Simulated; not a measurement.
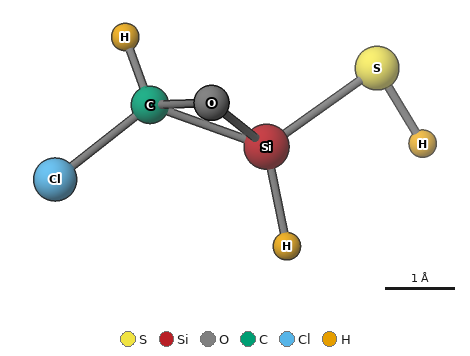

*The starting structure (ball-and-stick view, seen at a tilt).*

**Run report: CH$_{3}$ClOSSi, molecular dynamics (part 1 of 2)**

CH$_{3}$ClOSSi, SMILES S[SiH]1OC1Cl, computed with RKS BLYP-d4/def2-SVP.

The geometry comes from this level: PBE0-D4/def2-TZVP.

Input
```yaml
crystal:
  periodic: [false, false, false]
  atoms:
    - {symbol: S, position_ang: [-1.038527, -0.713125, 1.952501]}
    - {symbol: Si, position_ang: [-0.086410, 0.308218, 0.375283]}
    - {symbol: O, position_ang: [1.425780, -0.239494, -0.042403]}
    - {symbol: C, position_ang: [0.507965, -0.477869, -1.138800]}
    - {symbol: Cl, position_ang: [0.877252, 0.440272, -2.595878]}
    - {symbol: H, position_ang: [-1.697086, 0.390576, 2.346019]}
    - {symbol: H, position_ang: [-0.312675, 1.763866, 0.440933]}
    - {symbol: H, position_ang: [0.415902, -1.529442, -1.393353]}
basis:
  gaussian: {orbitals: def2-SVP}
hamiltonian: {xc: {name: BLYP}, dispersion: d4}
md: {timestep: 0.5 fs, n_steps: 20, ensemble: nvt_langevin, temperature: 1500, initial_velocities: maxwell_boltzmann, friction: 0.01, seed: 881}
```

Run on 4 threads of Arm Neoverse V2, 23 GiB of memory available, shared host.

Launch command:
```bash
dft run in.yaml --threads 4 --pin off --events-out ev --progress --plain --max-ram 10444MiB
```

Log
```
Functional definition: BLYP
  name "BLYP"
  cite "Becke, Phys. Rev. A 38, 3098 (1988) doi:10.1103/PhysRevA.38.3098"
  cite "Lee, Yang & Parr, Phys. Rev. B 37, 785 (1988) doi:10.1103/PhysRevB.37.785"
  parameter beta = 0.0042
  parameter a = 0.04918
  parameter b = 0.132
  parameter c = 0.2533
  parameter d = 0.349
  exchange = b88_x(beta = beta)
  correlation = lyp_c(a = a, b = b, c = c, d = d)
1071 factors; their error is unknown
mean field evaluation 1: about -34348.0014 eV, gradient 5.8e1 eV
mean field evaluation 2: about -34272.2410 eV, gradient 1.8e2 eV
mean field evaluation 4: about -34354.2792 eV, gradient 2.1e1 eV
mean field evaluation 8: about -34355.1973 eV, gradient 1.2e-1 eV
mean field evaluation 16: about -34355.1232 eV, gradient 7.1e-4 eV
mean field -34355.12318956 eV, -1262.5274904776 hartree, gradient 4.0e-5 eV, S^2 0.000000; 0 other end points of the search recorded, 0 dependent functions left out
the calculation of the forces begins
reference -34355.12350403 eV, -1262.5275020340 hartree; 32, 32 occupied and 65, 65 virtual orbitals, 1071 factors
md step     0: t =     0.00 fs  T =  1312.5 K  F+E_penalty+E_count = -34355.61940529 eV  E_kin = 1.357230 eV  (29 SCF iters)
these checks for a lower state are left out or cut short: starts, cluster_reference, orbital_swaps, neighbouring_geometries, increment
1071 factors; their error is unknown
mean field -34355.11806150 eV, -1262.5273020247 hartree, gradient 2.2e-5 eV, S^2 0.000000; 0 other end points of the search recorded, 0 dependent functions left out
[... from here on the field's lines of each further geometry are left out, up to the last ...]
md step     1: t =     0.50 fs  T =  1485.2 K  F+E_penalty+E_count = -34355.61428143 eV  E_kin = 1.535796 eV  (31 SCF iters, 3 dispersion substeps)
md step     2: t =     1.00 fs  T =  1399.3 K  F+E_penalty+E_count = -34355.59280922 eV  E_kin = 1.446948 eV  (31 SCF iters, 3 dispersion substeps)
md step     3: t =     1.50 fs  T =  1386.9 K  F+E_penalty+E_count = -34355.55778870 eV  E_kin = 1.434183 eV  (31 SCF iters, 3 dispersion substeps)
md step     4: t =     2.00 fs  T =  1274.8 K  F+E_penalty+E_count = -34355.51204164 eV  E_kin = 1.318273 eV  (31 SCF iters, 3 dispersion substeps)
md step     5: t =     2.50 fs  T =  1321.4 K  F+E_penalty+E_count = -34355.46397116 eV  E_kin = 1.366436 eV  (31 SCF iters, 3 dispersion substeps)
md step     6: t =     3.00 fs  T =  1317.3 K  F+E_penalty+E_count = -34355.42104570 eV  E_kin = 1.362237 eV  (30 SCF iters, 3 dispersion substeps)
md step     7: t =     3.50 fs  T =  1319.4 K  F+E_penalty+E_count = -34355.38657308 eV  E_kin = 1.364344 eV  (29 SCF iters, 3 dispersion substeps)
md step     8: t =     4.00 fs  T =  1372.2 K  F+E_penalty+E_count = -34355.35722864 eV  E_kin = 1.418971 eV  (30 SCF iters, 3 dispersion substeps)
md step     9: t =     4.50 fs  T =  1337.1 K  F+E_penalty+E_count = -34355.33098923 eV  E_kin = 1.382700 eV  (30 SCF iters, 3 dispersion substeps)
md step    10: t =     5.00 fs  T =  1406.8 K  F+E_penalty+E_count = -34355.30614866 eV  E_kin = 1.454713 eV  (31 SCF iters, 3 dispersion substeps)
md step    11: t =     5.50 fs  T =  1365.7 K  F+E_penalty+E_count = -34355.27870633 eV  E_kin = 1.412204 eV  (31 SCF iters, 3 dispersion substeps)
md step    12: t =     6.00 fs  T =  1380.8 K  F+E_penalty+E_count = -34355.24336603 eV  E_kin = 1.427837 eV  (30 SCF iters, 3 dispersion substeps)
md step    13: t =     6.50 fs  T =  1269.3 K  F+E_penalty+E_count = -34355.19992612 eV  E_kin = 1.312546 eV  (31 SCF iters, 3 dispersion substeps)
md step    14: t =     7.00 fs  T =  1276.2 K  F+E_penalty+E_count = -34355.15024995 eV  E_kin = 1.319666 eV  (31 SCF iters, 3 dispersion substeps)
md step    15: t =     7.50 fs  T =  1275.4 K  F+E_penalty+E_count = -34355.09302779 eV  E_kin = 1.318903 eV  (30 SCF iters, 3 dispersion substeps)
md step    16: t =     8.00 fs  T =  1281.4 K  F+E_penalty+E_count = -34355.03263506 eV  E_kin = 1.325107 eV  (31 SCF iters, 3 dispersion substeps)
md step    17: t =     8.50 fs  T =  1195.3 K  F+E_penalty+E_count = -34354.97681016 eV  E_kin = 1.235987 eV  (31 SCF iters, 3 dispersion substeps)
md step    18: t =     9.00 fs  T =  1163.9 K  F+E_penalty+E_count = -34354.92931428 eV  E_kin = 1.203583 eV  (30 SCF iters, 3 dispersion substeps)
md step    19: t =     9.50 fs  T =  1140.4 K  F+E_penalty+E_count = -34354.89733884 eV  E_kin = 1.179236 eV  (31 SCF iters, 3 dispersion substeps)
the calculation of the forces begins
reference -34354.38348277 eV, -1262.5003067545 hartree; 32, 32 occupied and 65, 65 virtual orbitals, 1071 factors
1071 factors; their error is unknown
mean field evaluation 192: about -34354.3831 eV, gradient 1.4e-1 eV
mean field -34354.38316788 eV, -1262.5002951822 hartree, gradient 1.8e-5 eV, S^2 0.000000; 1 other end points of the search recorded, 0 dependent functions left out
the calculation of the forces begins
reference -34354.38348277 eV, -1262.5003067545 hartree; 32, 32 occupied and 65, 65 virtual orbitals, 1071 factors
md step    20: t =    10.00 fs  T =  1132.6 K  F+E_penalty+E_count = -34354.88635456 eV  E_kin = 1.171244 eV  (30 SCF iters, 3 dispersion substeps)
```

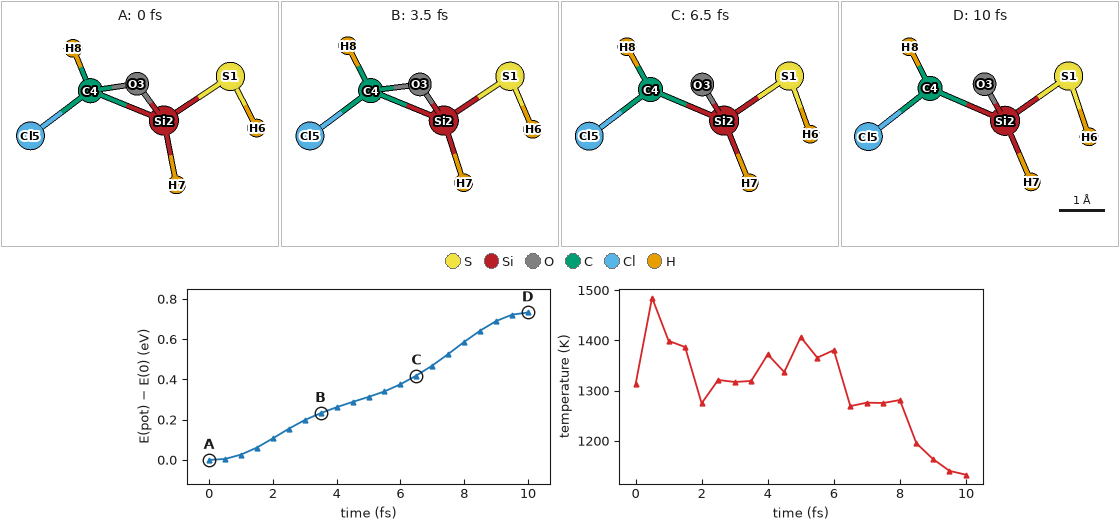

*Frames of the molecular dynamics (ball-and-stick, seen at an oblique angle) above the curves, on which the letters mark them.*

The trajectory kept here has 21 frames over 10 fs. The temperature starts at 1312 K, ranges from 1133 to 1485 K and averages 1263 K over the second half. The potential energy ends 0.733 eV above its first value. After an unweighted best fit of the last frame on the first, the root-mean-square displacement is 0.19 Å.

```
Total energy: -34354.88666946 eV, -1262.5187985242 hartree
Atom 0 at    -1.085714    -0.628399     1.928569 Å, force    -1.068993     1.617612     0.475043 eV/Å
Atom 1 at    -0.026730     0.351835     0.388793 Å, force    -0.354753     0.723329     0.910485 eV/Å
Atom 2 at     1.485726    -0.211308     0.147980 Å, force     0.544283    -1.251561    -1.779493 eV/Å
Atom 3 at     0.426696    -0.602006    -1.113948 Å, force     1.533700     3.247152     0.098348 eV/Å
Atom 4 at     0.891161     0.323959    -2.651048 Å, force    -0.248375    -0.269683     0.618847 eV/Å
Atom 5 at    -1.572120     0.719817     2.111947 Å, force     0.147477    -1.602719     0.288515 eV/Å
Atom 6 at    -0.022849     1.847499     0.716311 Å, force    -0.435274    -0.430838    -0.656620 eV/Å
Atom 7 at     0.550850    -1.604652    -1.397575 Å, force    -0.118066    -2.033291     0.044874 eV/Å
Dipole moment:    -0.457138     0.099613     0.129482 e Å
```

Trajectory as extended XYZ (Å, eV, eV/Å), 21 frames, from step=0 to step=20
```
8
Properties=species:S:1:pos:R:3:forces:R:3 step=0 time_fs=0.0 energy=-34355.61940 temperature=1312.5
S    -1.0385   -0.7131    1.9525   -0.0522  -0.7200   0.3753
Si   -0.0864    0.3082    0.3753   -1.0942   0.7950   0.4175
O     1.4258   -0.2395   -0.0424    1.5756  -0.3743   0.2066
C     0.5080   -0.4779   -1.1388   -0.1796  -0.2077  -0.1931
Cl    0.8773    0.4403   -2.5959    0.1705   0.4830  -0.8488
H    -1.6971    0.3906    2.3460   -0.2758   0.3955   0.1851
H    -0.3127    1.7639    0.4409   -0.0465   0.2669   0.0018
H     0.4159   -1.5294   -1.3934   -0.0978  -0.6385  -0.1443
8
Properties=species:S:1:pos:R:3:forces:R:3 step=1 time_fs=0.5 energy=-34355.61428 temperature=1485.2
S    -1.0422   -0.7082    1.9517    0.0343  -0.8327   0.2820
Si   -0.0820    0.3099    0.3737   -1.2512   0.7449   0.6015
O     1.4261   -0.2368   -0.0329    1.5946  -0.4856  -0.0259
C     0.5027   -0.4804   -1.1378   -0.0325  -0.7047  -0.3671
Cl    0.8781    0.4341   -2.5986    0.1645   0.4821  -0.7881
H    -1.6872    0.3997    2.3332   -0.3700   0.5341   0.2517
H    -0.3029    1.7613    0.4613   -0.0673   0.3445  -0.0355
H     0.4223   -1.5471   -1.4071   -0.0724  -0.0825   0.0814
8
Properties=species:S:1:pos:R:3:forces:R:3 step=2 time_fs=1.0 energy=-34355.59281 temperature=1399.3
S    -1.0457   -0.7032    1.9510    0.1115  -0.9343   0.1944
Si   -0.0779    0.3116    0.3718   -1.4011   0.7007   0.7853
O     1.4265   -0.2344   -0.0233    1.6140  -0.6041  -0.2505
C     0.4974   -0.4837   -1.1365    0.1232  -1.1143  -0.5568
Cl    0.8792    0.4277   -2.6015    0.1542   0.4736  -0.7163
H    -1.6776    0.4096    2.3192   -0.4570   0.6634   0.3135
H    -0.2915    1.7590    0.4817   -0.0886   0.4169  -0.0718
H     0.4265   -1.5642   -1.4220   -0.0563   0.3982   0.3021
8
Properties=species:S:1:pos:R:3:forces:R:3 step=3 time_fs=1.5 energy=-34355.55779 temperature=1386.9
S    -1.0491   -0.6987    1.9504    0.1841  -1.0256   0.1094
Si   -0.0740    0.3135    0.3699   -1.5521   0.6841   0.9698
O     1.4269   -0.2320   -0.0139    1.6461  -0.7211  -0.4548
C     0.4920   -0.4877   -1.1347    0.2876  -1.4303  -0.7479
Cl    0.8806    0.4212   -2.6040    0.1406   0.4627  -0.6444
H    -1.6686    0.4193    2.3041   -0.5397   0.7878   0.3721
H    -0.2784    1.7585    0.5015   -0.1087   0.4591  -0.1066
H     0.4315   -1.5800   -1.4361   -0.0579   0.7834   0.5025
8
Properties=species:S:1:pos:R:3:forces:R:3 step=4 time_fs=2.0 energy=-34355.51204 temperature=1274.8
S    -1.0524   -0.6947    1.9493    0.2578  -1.1291   0.0296
Si   -0.0700    0.3154    0.3684   -1.7016   0.6960   1.1406
O     1.4273   -0.2293   -0.0047    1.6930  -0.8351  -0.6420
C     0.4867   -0.4920   -1.1328    0.4546  -1.6698  -0.9258
Cl    0.8817    0.4149   -2.6064    0.1249   0.4498  -0.5732
H    -1.6603    0.4275    2.2883   -0.6263   0.9234   0.4312
H    -0.2645    1.7595    0.5206   -0.1273   0.4727  -0.1410
H     0.4380   -1.5945   -1.4490   -0.0750   1.0921   0.6807
8
Properties=species:S:1:pos:R:3:forces:R:3 step=5 time_fs=2.5 energy=-34355.46397 temperature=1321.4
S    -1.0557   -0.6907    1.9480    0.2948  -1.1819  -0.0236
Si   -0.0662    0.3173    0.3671   -1.8212   0.7411   1.2921
O     1.4284   -0.2268    0.0043    1.7202  -0.9378  -0.8134
C     0.4816   -0.4965   -1.1312    0.6158  -1.8378  -1.0779
Cl    0.8823    0.4086   -2.6088    0.1100   0.4379  -0.5064
H    -1.6529    0.4375    2.2728   -0.6805   1.0037   0.4708
H    -0.2500    1.7625    0.5405   -0.1403   0.4443  -0.1802
H     0.4444   -1.6071   -1.4611   -0.0987   1.3304   0.8385
```

The run behind this (8 atoms in its input) needed 20 s on 4 threads of Arm Neoverse V2. The machine was shared, so the time is rough. The program was a development build.
